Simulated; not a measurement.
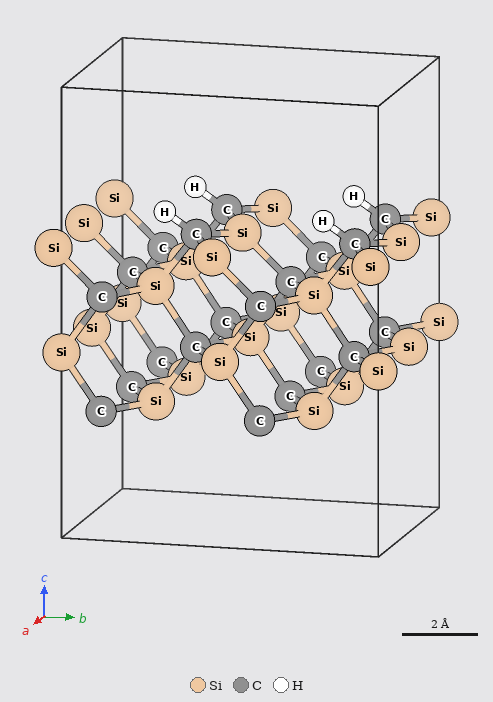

Figure 1. The input geometry (ball-and-stick view of the 2 × 2 repeat of the cell, with the vacuum cut short, seen slightly off an axis).

Geometry relaxation of C4HSi4 (part 1 of 4)

- system: C4HSi4 (slab, 9 atoms in the cell)
- method: DFT PBE, scalar-relativistic, plane waves, PAW, PAW set soft_1, spin-polarised

The structure derives from an entry of the Crystallography Open Database. The input holds or restrains some coordinates.

### Input
```yaml
crystal:
  lattice:
    - [3.0967389898, 0.0, 0.0]
    - [0.0, 4.3794502785, 0.0]
    - [0.0, 0.0, 20.1332077354]
  atoms:
    - { symbol: Si, position: [0.5, 0.5, 0.1986767361] }
    - { symbol: C, position: [0.0, 0.25, 0.1986767361] }
    - { symbol: Si, position: [0.0, 0.0, 0.2755829855] }
    - { symbol: C, position: [0.5, 0.75, 0.2755829855] }
    - { symbol: Si, position: [0.5, 0.4971399429, 0.3554907314] }
    - { symbol: C, position: [0.0, 0.2559422922, 0.3541649494] }
    - { symbol: Si, position: [0.0, 0.9498901297, 0.4168952609] }
    - { symbol: C, position: [0.5, 0.7547377184, 0.4288043837] }
    - { symbol: H, position: [0.6666666667, 1.5880710517, 0.4631397041], spin: 1.0 }
basis:
  ecutwfc: 420
kpoints:
  mp_grid: { grid: [9, 6, 1] }
hamiltonian:
  xc: pbe
  pseudopotentials: { kind: paw, paw: { folder: soft_1 } }
scf:
  occupations: { method: gaussian, width: 0.05 }
output:
  forces: true
  eigenvalues: true
  populations: true
magnetization:
  spin_polarized: true
relax:
  adjacent_minimum: "off"
  f_tol: 0.025
  max_steps: 16
  constraints: [{ sites: [0, 1, 2, 3, 4, 5, 6, 7] }, { sites: [8], fix: xy }]
efield:
  axis: 3
  dipole_correction: true
  ramp_width: 0.04
```

Command:
```bash
dft run input.yaml --threads 2 --pin off --max-ram 6144MiB --backend cpu --events-out ev --progress --plain --runs-dir out
```

### Output
```
Engine: dft, aarch64-unknown-linux-gnu
Pseudopotentials: kind: paw
Pseudopotential: Si, paw, valence charge 4, recommended cutoff 420 eV (normal), [file]
Pseudopotential: C, paw, valence charge 4, recommended cutoff 420 eV (normal), [file]
Pseudopotential: H, paw, valence charge 1, recommended cutoff 420 eV (normal), [file]
Functional definition: PBE
  parameter kappa = 0.804
  parameter beta = 0.06672455060314922
  exchange = pbe_x(kappa = kappa, mu = beta*pi^2/3)
  correlation = pbe_c(beta = beta)
Crystal: 9 atoms, lattice volume = 273.047 Å³
Basis set: ecut = 420 eV, 5299 PW (Γ), exchange–correlation on 48×60×270 points (8 copies of the dense FFT grid, shifted against one another)
Bands: 26, of which v1, the nominal top of the filled ones, is band 17 counted from 1 (16 counted from 0)
Symmetry: 1 space group operations
k-points: 28 of 54 (time reversal used)
Non-local potential: Si, projectors of the file, l = 0: 2, l = 1: 2, l = 2: 1
Non-local potential: C, projectors of the file, l = 0: 2, l = 1: 2, l = 2: 1
Non-local potential: H, projectors of the file, l = 0: 2, l = 1: 1
PAW form: soft (Blöchl's): semilocal exchange-correlation on the pseudo side does not see the compensation charge
PAW one-centre angular grid: Si, 110 points (default); XC on 64 Gauss nodes
PAW one-centre angular grid: C, 110 points (default); XC on 64 Gauss nodes
PAW one-centre angular grid: H, 110 points (default); XC on 64 Gauss nodes
Initial density: superposition of atomic densities (neutral atoms: chi_scale 0, normalization atom)
Starting moments: Σ|m| = 1 μB on 1 of 9 sites
Initial wavefunctions: pseudopotential atomic-orbital guess
Functional: x = pbe(κ = 0.804, μ = 0.2195149727645171), c = pbe(β = 0.06672455060314922)
```

Timing: a run of the PBE relaxation behind this (9 atoms in its input) needed 85 s (wall time) on 2 threads of Intel Xeon 6975P-C (Granite Rapids), with a peak memory of 0.73 GiB. The host was shared, so the time is rough. The program was a development build.
